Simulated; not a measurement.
# NH₃O (singlet): trial inputs and their diagnosis at a displaced geometry (v2)

3 inputs are run for NH₃O (singlet) as typed; the log has to tell whether the result can be used and what must change.

The runs use an electronic-structure code, Gaussian basis; the settings change from run to run.

### 1 What is computed

The geometry is a PBE0/def2-TZVP stationary point (not a proven minimum) with its atoms shifted at random (size 0.100 Å).

5 atoms, charge 0, spin multiplicity 1.

Atoms are counted from 1 here; the program's logs count them from 0.

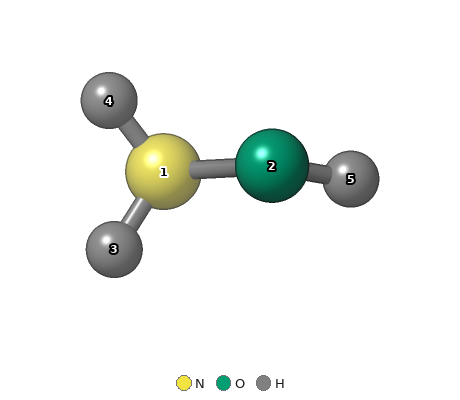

The structure; nitrogen yellow, oxygen teal, hydrogen grey; atoms are numbered from 1 in the order of the file.

### 2 Input 1

Contents of in.yaml:

```yaml
crystal:
  periodic: [false, false, false]
  atoms:
    - {symbol: N, position_ang: [-0.067985, 0.002102, 0.702945]}
    - {symbol: O, position_ang: [0.059663, 0.010477, -0.677572]}
    - {symbol: H, position_ang: [0.335488, -0.833356, 1.070033]}
    - {symbol: H, position_ang: [0.418589, 0.734195, 1.088247]}
    - {symbol: H, position_ang: [-0.756395, -0.096353, -1.171320]}
basis:
  gaussian: {orbitals: "6-31G*"}
correlation: {active_space: {window: {electrons: 2, orbitals: 2}, places: [1, 2]}}
scf: {lower_state_search: off}
```

On the command line:

```sh
> dft run in.yaml --threads 1 --pin off --events-out ev --progress --plain --max-ram 2176MiB
```

Output:

```text
Error: invalid value for `correlation.active_space`: name one of window, places and ras
```

It took 0.03 s on 1 thread of Arm Neoverse V1, shared host.

**Diagnosis.** The run was refused. The active space is defined twice. Cure: keep one definition.

### 3 Input 2

Contents of in.yaml:

```yaml
crystal:
  periodic: [false, false, false]
  atoms:
    - {symbol: N, position_ang: [-0.067985, 0.002102, 0.702945]}
    - {symbol: O, position_ang: [0.059663, 0.010477, -0.677572]}
    - {symbol: H, position_ang: [0.335488, -0.833356, 1.070033]}
    - {symbol: H, position_ang: [0.418589, 0.734195, 1.088247]}
    - {symbol: H, position_ang: [-0.756395, -0.096353, -1.171320]}
basis:
  gaussian: {orbitals: 6-31G, fitting: {mean_field: def2-universal-jkfit}}
correlation: {method: sc_nevpt2, electrons: outside_noble_gas, active_space: {window: {electrons: 2, orbitals: 2}, places: [1, 2]}}
```

Same command.

Output:

```text
Error: invalid value for `correlation.active_space`: name one of window, places and ras
```

Wall time 0.03 s (1 thread of Arm Neoverse V1, shared host).

Diagnosis: The run was refused. The active space is defined twice. To mend it, keep one definition.

### 4 Input 3

Contents of in.yaml:

```yaml
crystal:
  periodic: [false, false, false]
  atoms:
    - {symbol: N, position_ang: [-0.067985, 0.002102, 0.702945]}
    - {symbol: O, position_ang: [0.059663, 0.010477, -0.677572]}
    - {symbol: H, position_ang: [0.335488, -0.833356, 1.070033]}
    - {symbol: H, position_ang: [0.418589, 0.734195, 1.088247]}
    - {symbol: H, position_ang: [-0.756395, -0.096353, -1.171320]}
basis:
  gaussian: {orbitals: cc-pVDZ, fitting: {mean_field: def2-universal-jkfit}}
correlation: {method: sc_nevpt2, electrons: outside_noble_gas, active_space: {window: {electrons: 2, orbitals: 2}, states: [{multiplicity: 1, irrep: T2g, weights: [1]}]}}
scf: {omitted_lower_state_checks: [cluster_reference]}
```

The command is unchanged.

Output:

```text
Functional definition: HF
  name "HF"
  cite "Fock, Z. Phys. 61, 126 (1930) doi:10.1007/BF01340294"
  parent pbe
  exchange = exact_x
  correlation = 0
these checks for a lower state are left out or cut short: cluster_reference
208 factors; integrals over basis functions are off by at most 2.0e-1 eV
mean field evaluation 1: about -3563.2581 eV, gradient 2.4e1 eV
mean field evaluation 2: about -3564.2257 eV, gradient 9.2e0 eV
mean field evaluation 4: about -3564.3831 eV, gradient 5.3e-1 eV
mean field -3564.38436666 eV, -130.9887094482 hartree, gradient 1.7e-6 eV, S^2 0.000000; 0 other end points of the search recorded, 0 dependent functions left out
reference -3564.38436666 eV, -130.9887094482 hartree; 9, 9 occupied and 34, 34 virtual orbitals, 208 factors
Error: the irrep T2g is not accepted for these orbitals, which take A, or 1 to 1
```

It took 0.09 s on 1 thread of Arm Neoverse V1, shared host.

**Diagnosis.** The run stopped with an error. The symmetry label isn't in the molecule's group. Cure: name an irrep that the log lists.

### 5 Summary

| input | level | ended | cause | time |
| --- | --- | --- | --- | --- |
| 1 | CASSCF(2,2)/6-31G* | refused | the active space is defined twice | 0.03 s |
| 2 | NEVPT2(2,2)/6-31G | refused | the active space is defined twice | 0.03 s |
| 3 | NEVPT2(2,2)/cc-pVDZ | stopped by an error | the symmetry label isn't in the molecule's group | 0.09 s |

2 refused, 1 stopped by an error.
